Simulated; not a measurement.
# VSe2 (P-3m1): Migdal–Eliashberg transition temperature

Aim: the phonon-mediated transition temperature of VSe2 (P-3m1) at ambient pressure, over a range of μ*. The cell shown first is a relaxed one, from steps not shown here.

Program: an electronic-structure code. Level of theory: DFT PBEsol, scalar-relativistic, plane waves, PAW. Results are calculated unless marked as measured.

## 1. The cell after earlier relaxation steps

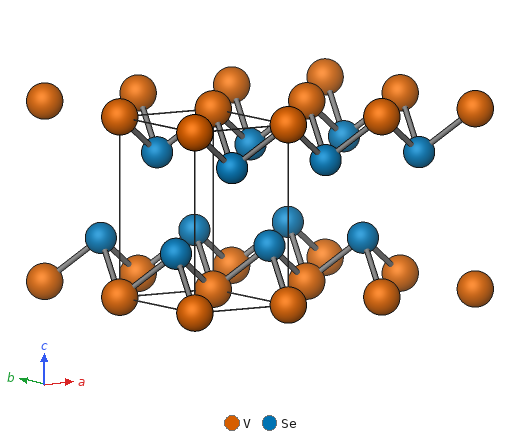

Start, viewed from a free direction; vanadium orange, selenium blue. 3×2×1 cells are drawn. Bonds to atoms that aren't drawn are left out. Some periodic images of atoms are drawn too.

## 2. Electron–phonon run: q 3×3×1, k 9×9×4, scattering 12×12×8

The run that gives the couplings also evaluates McMillan's and Allen and Dynes's formulas and, where asked, the Eliashberg equations, over a range of μ*.

input.yaml reads:

```yaml
crystal:
  lattice:
    - [3.2743719108, 0.0, 0.0]
    - [-1.6371859554, 2.8356892562, 0.0]
    - [0.0, 0.0, 6.1500893874]
  atoms:
    - { symbol: V, position: [0.0, 0.0, 0.0] }
    - { symbol: Se, position: [0.3333333333, 0.6666666667, 0.2553785489] }
    - { symbol: Se, position: [0.6666666667, 0.3333333333, 0.7446214511] }
kpoints:
  mp_grid: { grid: [9, 9, 4] }
hamiltonian:
  xc: pbesol
scf:
  occupations: { method: methfessel_paxton, width: 0.2 }
output:
  eigenvalues: true
phonons:
  method: dfpt
  qmesh: [3, 3, 1]
  temperatures: { t_max: 1000, t_step: 50 }
  qpath:
    path:
      - [[0.0, 0.0, 0.0], [0.5, 0.0, 0.0], [0.33333333, 0.33333333, 0.0], [0.0, 0.0, 0.0], [0.0, 0.0, 0.5], [0.5, 0.0, 0.5], [0.33333333, 0.33333333, 0.5], [0.0, 0.0, 0.5]]
      - [[0.5, 0.0, 0.5], [0.5, 0.0, 0.0]]
      - [[0.33333333, 0.33333333, 0.5], [0.33333333, 0.33333333, 0.0]]
    npoints: 10
  electrical_resistivity:
    mesh: [12, 12, 8]
    temperatures: [20.0, 50.0, 80.0, 100.0, 150.0, 200.0, 273.0, 300.0, 400.0, 500.0, 600.0, 800.0]
  superconductivity: { mesh: [12, 12, 8] }
```

Started as:

```console
$ dft run input.yaml --threads 8 --pin off --max-ram 16384MiB --backend cpu --events-out ev --progress --plain --runs-dir out
```

Numbers of over 12 decimals in the logs are rounded to 6 here.

Log:

```text
Engine: dft, aarch64-unknown-linux-gnu
Pseudopotentials: kind: paw
Pseudopotential: V, paw, valence charge 13, recommended cutoff 420 eV (normal), V.paw
Pseudopotential: Se, paw, valence charge 16, recommended cutoff 420 eV (normal), Se.paw
Functional definition: PBEsol
  exchange = pbesol_x
  correlation = pbesol_c
Crystal: 3 atoms, lattice volume = 57.104 Å³
Basis set: ecut = 420 eV, 1149 PW (Γ), exchange–correlation on 48×48×90 points (8 copies of the dense FFT grid, shifted against one another)
Bands: 27, of which v1, the nominal top of the filled ones, is band 23 counted from 1 (22 counted from 0)
Symmetry: 12 space group operations
k-points: 43 of 324
Non-local potential: V, projectors of the file, l = 0: 3, l = 1: 2, l = 2: 3, l = 3: 1
Non-local potential: Se, projectors of the file, l = 0: 2, l = 1: 2, l = 2: 3, l = 3: 1
PAW form: soft (Blöchl's): semilocal exchange-correlation on the pseudo side does not see the compensation charge
PAW frozen core: V, regenerated for the run's functional, and the local potential with it (the file was generated under x = pbe(κ = 0.804, μ = 0.219515), c = pbe(β = 0.066725))
PAW frozen core: Se, regenerated for the run's functional, and the local potential with it (the file was generated under x = pbe(κ = 0.804, μ = 0.219515), c = pbe(β = 0.066725))
PAW one-centre angular grid: V, 590 points (default); XC on 64 Gauss nodes
PAW one-centre angular grid: Se, 590 points (default); XC on 64 Gauss nodes
Initial density: superposition of atomic densities (neutral atoms: chi_scale 0, normalization atom), corrected by the library's trained network
Initial wavefunctions: pseudopotential atomic-orbital guess
Functional: x = pbesol(κ = 0.804, μ = 0.123457), c = pbesol(β = 0.046)
SCF iter   1: F=—  HF=-13735.883284 eV  |F-HF|=—  |Δ(HF+E_count)|=         —  Δρ=6.71e-3  dr2=2.63e-2  ethr=1.77e-3  ⟨swp⟩=4.5  Hψ=4024  notcnv=0
preconditioner: auto → LDOS  [metal: Δε(μ)=0.097 eV  Ē_g=7.227 eV  σ=0.200 eV  W_gap=0.40  n_scr=22 (ndim 8)  ℏωp=20.3 eV  f_vac=0.028  D(μ)=2.49/eV (n_scr^D=22)  β→1.0]
SCF iter   2: F=—  HF=-13735.881334 eV  |F-HF|=—  |Δ(HF+E_count)|=   1.95e-3  S|Δr|=    0.00e0  Δρ=4.02e-3  dr2=8.82e-3  ethr=5.84e-5  ⟨swp⟩=2.0  Hψ=2365  notcnv=0
SCF iter   3: F=—  HF=-13735.879824 eV  |F-HF|=—  |Δ(HF+E_count)|=   1.51e-3  S|Δr|=    0.00e0  Δρ=4.53e-4  dr2=1.13e-4  ethr=1.96e-5  ⟨swp⟩=2.9  Hψ=2211  notcnv=0
SCF iter   4: F=—  HF=-13735.879797 eV  |F-HF|=—  |Δ(HF+E_count)|=   2.70e-5  S|Δr|=    0.00e0  Δρ=1.37e-4  dr2=1.82e-5  ethr=2.51e-7  ⟨swp⟩=2.0  Hψ=2137  notcnv=0
SCF iter   5: F=—  HF=-13735.879792 eV  |F-HF|=—  |Δ(HF+E_count)|=   4.81e-6  S|Δr|=    0.00e0  Δρ=2.65e-5  dr2=1.67e-7  ethr=4.05e-8  ⟨swp⟩=2.0  Hψ=1461  notcnv=0
SCF iter   6: F=—  HF=-13735.879794 eV  |F-HF|=—  |Δ(HF+E_count)|=   1.86e-6  S|Δr|=    0.00e0  Δρ=1.06e-5  dr2=3.83e-8  ethr=3.71e-10  ⟨swp⟩=2.0  Hψ=2090  notcnv=0
SCF iter   7: F=—  HF=-13735.879794 eV  |F-HF|=—  |Δ(HF+E_count)|=   1.25e-8  S|Δr|=    0.00e0  Δρ=1.71e-6  dr2=6.99e-10  ethr=8.51e-11  ⟨swp⟩=3.0  Hψ=2077  notcnv=0
SCF iter   8: F=—  HF=-13735.879794 eV  |F-HF|=—  |Δ(HF+E_count)|=  3.33e-10  S|Δr|=    0.00e0  Δρ=3.74e-7  dr2=7.21e-11  ethr=1.55e-12  ⟨swp⟩=3.0  Hψ=2208  notcnv=0
SCF iter   9: F=—  HF=-13735.879794 eV  |F-HF|=—  |Δ(HF+E_count)|=  2.00e-11  S|Δr|=    0.00e0  Δρ=1.01e-7  dr2=1.07e-11  ethr=1.00e-12  ⟨swp⟩=5.6  Hψ=5176  notcnv=0
SCF iter  10: F=-13735.879794 eV  HF=-13735.879794 eV  |F-HF|=3.64e-12  |Δ(HF+E_count)|=  1.82e-12  S|Δr|=    0.00e0  Δρ=4.39e-8  dr2=1.74e-12  ethr=1.00e-12  ⟨swp⟩=4.7  Hψ=4288  notcnv=0
SCF 1 converged in 10 iterations: F = -13735.879794 eV  dr2 = 1.74e-12
  greatest PAW one-centre occupation: 1.000 electrons in one spin orbital (limit 2), on the Se atom at site 2 (counted from 0), in its partial waves of l = 2
phonons: the bands overlap, so this run is a metal and interpolates without the dipole-dipole term. If the crystal is really an insulator or semiconductor, its LO-TO splitting is missing
NSCF: frozen V_eff on 43 k-points
NSCF: frozen V_eff on 95 k-points
DFPT response loops at q = (0, 0, 0) (fractional): preconditioner auto → Kerker (q_TF=auto, 2.622 Å⁻¹) (partly filled bands, converged f_vac=0.025); β = 1.00, the filter's whole step (`scf.mixing.beta` (0.50) is not read by the response loops under this deck's `scf.mixing.preconditioner`; to damp them name `kerker` or `kerker_dos`, under which they read `scf.mixing.beta`, and type it under 1.00, their step now; both keys bind the ground state too); Broyden in place of MSR1
NSCF: frozen V_eff on 360 k-points
DFPT response loops at q = (0, 0.333333, 0) (fractional): mixed as the last ones told, above
NSCF: frozen V_eff on 342 k-points
DFPT response loops at q = (0.333333, 0.333333, 0) (fractional): mixed as the last ones told, above
SCF iter   1: F=—  HF=-13735.883284 eV  |F-HF|=—  |Δ(HF+E_count)|=         —  Δρ=6.71e-3  dr2=2.63e-2  ethr=1.77e-3  ⟨swp⟩=4.5  Hψ=4024  notcnv=0
SCF iter   2: F=—  HF=-13735.881334 eV  |F-HF|=—  |Δ(HF+E_count)|=   1.95e-3  S|Δr|=    0.00e0  Δρ=4.02e-3  dr2=8.82e-3  ethr=5.84e-5  ⟨swp⟩=2.0  Hψ=2365  notcnv=0
SCF iter   3: F=—  HF=-13735.879824 eV  |F-HF|=—  |Δ(HF+E_count)|=   1.51e-3  S|Δr|=    0.00e0  Δρ=4.53e-4  dr2=1.13e-4  ethr=1.96e-5  ⟨swp⟩=2.9  Hψ=2211  notcnv=0
SCF iter   4: F=—  HF=-13735.879797 eV  |F-HF|=—  |Δ(HF+E_count)|=   2.70e-5  S|Δr|=    0.00e0  Δρ=1.37e-4  dr2=1.82e-5  ethr=2.51e-7  ⟨swp⟩=2.0  Hψ=2137  notcnv=0
SCF iter   5: F=—  HF=-13735.879792 eV  |F-HF|=—  |Δ(HF+E_count)|=   4.81e-6  S|Δr|=    0.00e0  Δρ=2.65e-5  dr2=1.67e-7  ethr=4.05e-8  ⟨swp⟩=2.0  Hψ=1461  notcnv=0
SCF iter   6: F=—  HF=-13735.879794 eV  |F-HF|=—  |Δ(HF+E_count)|=   1.86e-6  S|Δr|=    0.00e0  Δρ=1.06e-5  dr2=3.83e-8  ethr=3.71e-10  ⟨swp⟩=2.0  Hψ=2090  notcnv=0
SCF iter   7: F=—  HF=-13735.879794 eV  |F-HF|=—  |Δ(HF+E_count)|=   1.25e-8  S|Δr|=    0.00e0  Δρ=1.71e-6  dr2=6.99e-10  ethr=8.51e-11  ⟨swp⟩=3.0  Hψ=2077  notcnv=0
SCF iter   8: F=—  HF=-13735.879794 eV  |F-HF|=—  |Δ(HF+E_count)|=  3.33e-10  S|Δr|=    0.00e0  Δρ=3.74e-7  dr2=7.21e-11  ethr=1.55e-12  ⟨swp⟩=3.0  Hψ=2208  notcnv=0
SCF iter   9: F=—  HF=-13735.879794 eV  |F-HF|=—  |Δ(HF+E_count)|=  2.00e-11  S|Δr|=    0.00e0  Δρ=1.01e-7  dr2=1.07e-11  ethr=1.00e-12  ⟨swp⟩=3.0  Hψ=3133  notcnv=0
SCF iter  10: F=-13735.879794 eV  HF=-13735.879794 eV  |F-HF|=1.82e-12  |Δ(HF+E_count)|=  1.82e-12  S|Δr|=    0.00e0  Δρ=4.34e-8  dr2=1.76e-12  ethr=1.00e-12  ⟨swp⟩=2.0  Hψ=2257  notcnv=0
SCF 2 converged in 10 iterations: F = -13735.879794 eV  dr2 = 1.76e-12
NSCF: frozen V_eff on 131 k-points
SCF converged after 10 iterations
[...]
mean free path at 50 K (of a tensor a third of its trace): 17.4 nm by what each carries, 12.1 by the Fermi surface alone
  Hall coefficient in a weak field at 50 K (a third of the trace): 2.656e-10 m³/C (as a tensor it moves by 20.9 % between the two finest meshes); by each state's relaxation time: 2.673e-10 m³/C; by a constant relaxation time: 1.486e-10 m³/C
  mean free path at 80 K (of a tensor a third of its trace): 6.96 nm by what each carries, 5.37 by the Fermi surface alone
  Hall coefficient in a weak field at 80 K (a third of the trace): 2.697e-10 m³/C (as a tensor it moves by 25.4 % between the two finest meshes); by each state's relaxation time: 2.452e-10 m³/C; by a constant relaxation time: 1.482e-10 m³/C
  mean free path at 100 K (of a tensor a third of its trace): 4.80 nm by what each carries, 3.83 by the Fermi surface alone
  Hall coefficient in a weak field at 100 K (a third of the trace): 2.662e-10 m³/C (as a tensor it moves by 25.3 % between the two finest meshes); by each state's relaxation time: 2.373e-10 m³/C; by a constant relaxation time: 1.480e-10 m³/C
  mean free path at 150 K (of a tensor a third of its trace): 2.67 nm by what each carries, 2.22 by the Fermi surface alone
  Hall coefficient in a weak field at 150 K (a third of the trace): 2.601e-10 m³/C (as a tensor it moves by 25.1 % between the two finest meshes); by each state's relaxation time: 2.272e-10 m³/C; by a constant relaxation time: 1.478e-10 m³/C
  mean free path at 200 K (of a tensor a third of its trace): 1.85 nm by what each carries, 1.56 by the Fermi surface alone
  Hall coefficient in a weak field at 200 K (a third of the trace): 2.576e-10 m³/C (as a tensor it moves by 25.4 % between the two finest meshes); by each state's relaxation time: 2.234e-10 m³/C; by a constant relaxation time: 1.476e-10 m³/C
  mean free path at 273 K (of a tensor a third of its trace): 1.30 nm by what each carries, 1.09 by the Fermi surface alone
  Hall coefficient in a weak field at 273 K (a third of the trace): 2.572e-10 m³/C (as a tensor it moves by 26.2 % between the two finest meshes); by each state's relaxation time: 2.220e-10 m³/C; by a constant relaxation time: 1.476e-10 m³/C
  mean free path at 300 K (of a tensor a third of its trace): 1.17 nm by what each carries, 0.984 by the Fermi surface alone
  Hall coefficient in a weak field at 300 K (a third of the trace): 2.578e-10 m³/C (as a tensor it moves by 26.6 % between the two finest meshes); by each state's relaxation time: 2.222e-10 m³/C; by a constant relaxation time: 1.476e-10 m³/C
  mean free path at 400 K (of a tensor a third of its trace): 0.861 nm by what each carries, 0.717 by the Fermi surface alone
  Hall coefficient in a weak field at 400 K (a third of the trace): 2.619e-10 m³/C (as a tensor it moves by 28.3 % between the two finest meshes); by each state's relaxation time: 2.253e-10 m³/C; by a constant relaxation time: 1.480e-10 m³/C
  mean free path at 500 K (of a tensor a third of its trace): 0.686 nm by what each carries, 0.562 by the Fermi surface alone
  Hall coefficient in a weak field at 500 K (a third of the trace): 2.689e-10 m³/C (as a tensor it moves by 30.0 % between the two finest meshes); by each state's relaxation time: 2.310e-10 m³/C; by a constant relaxation time: 1.488e-10 m³/C
  mean free path at 600 K (of a tensor a third of its trace): 0.572 nm by what each carries, 0.461 by the Fermi surface alone
  Hall coefficient in a weak field at 600 K (a third of the trace): 2.779e-10 m³/C (as a tensor it moves by 31.5 % between the two finest meshes); by each state's relaxation time: 2.383e-10 m³/C; by a constant relaxation time: 1.498e-10 m³/C
  mean free path at 800 K (of a tensor a third of its trace): 0.435 nm by what each carries, 0.336 by the Fermi surface alone
  Hall coefficient in a weak field at 800 K (a third of the trace): 2.999e-10 m³/C (as a tensor it moves by 32.3 % between the two finest meshes); by each state's relaxation time: 2.557e-10 m³/C; by a constant relaxation time: 1.524e-10 m³/C
  the resistivity times a path that all electrons share, by the Fermi surface of the deck's mesh alone (a third of the trace): 1.597e-15 Ω·m²
  not converged in the mesh (λ; λ_tr; the resistivity at 20 K by 579.24 %; the resistivity at 50 K by 258.39 %; the resistivity at 80 K by 203.47 %; the resistivity at 100 K by 185.97 %; the resistivity at 150 K by 165.65 %; the resistivity at 200 K by 157.68 %; the resistivity at 273 K by 151.62 %; the resistivity at 300 K by 149.82 %; the resistivity at 400 K by 143.64 %; the resistivity at 500 K by 138.55 %; the r [...]
  vibrations of 9 cells: unjudged by the run; compare a larger repeat
  the changes of the potential over all sites missed a rigid shift's by 0.00 % (the site terms' by 0.03 %)
  between the force constants' wavevectors the phonons are obtained by Fourier interpolation alone: along a vector of fewer than three repeats the shortest translation of the supercell is 6.150 Å, and under 7.500 Å the phonon self-energy is left out by default: enlarge phonons.supercell (under dfpt, phonons.qmesh)
--- Superconductivity: potentials and phonons of a 3×3×1 supercell ---
           mesh         λ    ħω_log (meV)  μ* declared at (meV)
        12×12×8    1.3401           8.976               14.568
          6×6×4    1.7240           4.844               11.503
  λ by the species' shares of the modes' patterns: V 0.6338, Se 0.7063
  with the Fermi level up to 46.1 meV (the hardest mode) off, states and modes as they are: density of states 1.1884 to 1.2705 /eV of one spin and cell, λ 1.2743 to 1.3712
  transition temperature on the deck's mesh (K), isotropic and anisotropic, restricted to the Fermi surface (FSR) and over the full bandwidth (FBW), and the last with the density of states resolved in a narrower window:
        μ*   McMillan   Allen–Dynes      iso. FSR      iso. FBW    aniso. FSR    aniso. FBW  narrow window
      0.08     11.299        12.871        12.835        12.774        13.779        13.729         13.711
      0.10     10.592        11.915        11.658        11.602        12.676        12.634         12.618
      0.12      9.889        11.005        10.546        10.494        11.639        11.604         11.592
      0.13      9.538        10.564        10.014         9.964        11.145        11.114         11.103
      0.14      9.189        10.133         9.498         9.449        10.667        10.639         10.630
      0.16      8.495         9.293         8.514         8.467         9.759         9.736          9.732
      0.20      7.133         7.702         6.736         6.693         8.128         8.112          8.119
  isotope coefficients −∂ln Tc/∂ln M under μ* = 0.13, the force constants as they are, of the isotropic transitions restricted to the Fermi surface and over the full bandwidth: V 0.298 and 0.297, Se 0.158 and 0.158
  gaps at the Fermi level over the full bandwidth under μ* = 0.1, 3.158 K: 1.224 to 3.297 meV
  gaps at the Fermi level over the full bandwidth under μ* = 0.13, 2.778 K: 0.955 to 2.866 meV
  gaps at the Fermi level over the full bandwidth under μ* = 0.16, 2.434 K: 0.725 to 2.476 meV
  not converged in the mesh (λ, the transition temperature): between neighbouring meshes, the two finest first, λ moves by 28.65 % and the anisotropic transition temperature over the full bandwidth at μ* = 0.13 by 15.17 %; converged means that the two finest part by at most 2.00 % and 5.00 %
  vibrations of 9 cells: unjudged by the run; compare a larger repeat
  the changes of the potential over all sites missed a rigid shift's by 0.00 % (the site terms' by 0.03 %)
  between the force constants' wavevectors the phonons are obtained by Fourier interpolation alone: along a vector of fewer than three repeats the shortest translation of the supercell is 6.150 Å, and under 7.500 Å the phonon self-energy is left out by default: enlarge phonons.supercell (under dfpt, phonons.qmesh)
[key lines of the parts left out:]
Free energy (F): -13735.879794 eV
Fermi energy:    11.475853 eV
```

The job ended after 68 s (8 threads of Arm Neoverse V2, shared host; peak memory 1.1 GiB).

Numbers from this step:

```
volume per atom                                                                : 19.03 Å³
metallic on mesh                                                               : yes
gap on the k-mesh                                                              : 0 eV
zero point energy                                                              : 0.09545 eV/cell
share of imaginary modes in the plain interpolation between solved wavevectors : 0
highest frequency, solved or plainly interpolated                              : 371.9 cm⁻¹
Debye temperature (second moment)                                              : 345 K
resistivity at 300 K                                                           : 155.2 μΩ cm, mean of the axes
coupling constant λ                                                            : 1.34
density of states at the Fermi level                                           : 1.257 states/eV a spin and cell
log mean phonon energy ħω_log                                                  : 8.976 meV
transport coupling constant λ_tr                                               : 2.067, 2.067, 1.29 (xx, yy, zz)
Drude plasma energy                                                            : 4.185, 4.185, 2.339 eV (xx, yy, zz)
resistivity times mean free path                                               : 10.62, 10.62, 26.69 × 10⁻¹⁶ Ω m² (xx, yy, zz)
second-moment phonon energy ħω₂                                                : 14.57 meV
```

Transition temperatures:

```
  μ*  McMillan Tc (K)  Allen–Dynes Tc (K)  isotropic Fermi-surface Tc (K)  isotropic full bandwidth Tc (K)  anisotropic Fermi-surface Tc (K)  anisotropic full bandwidth Tc (K)  anisotropic narrow window Tc (K)
0.08             11.3                12.9                            12.8                             12.8                              13.8                               13.7                              13.7
 0.1             10.6                11.9                            11.7                             11.6                              12.7                               12.6                              12.6
0.12             9.89                  11                            10.5                             10.5                              11.6                               11.6                              11.6
0.13             9.54                10.6                              10                             9.96                              11.1                               11.1                              11.1
0.14             9.19                10.1                             9.5                             9.45                              10.7                               10.6                              10.6
0.16              8.5                9.29                            8.51                             8.47                              9.76                               9.74                              9.73
 0.2             7.13                 7.7                            6.74                             6.69                              8.13                               8.11                              8.12
```

(Continued in part 2 of 2.)

[Logs are printed without paths, hosts, clocks, repeated set-up lines and the standing remarks that a program may print on its own settings, such as how far it seeks lower states.]

[Hosts, paths, dates, database ids (printed as entryN), source tags and the programs' standing remarks are cut or masked in the printed files.]
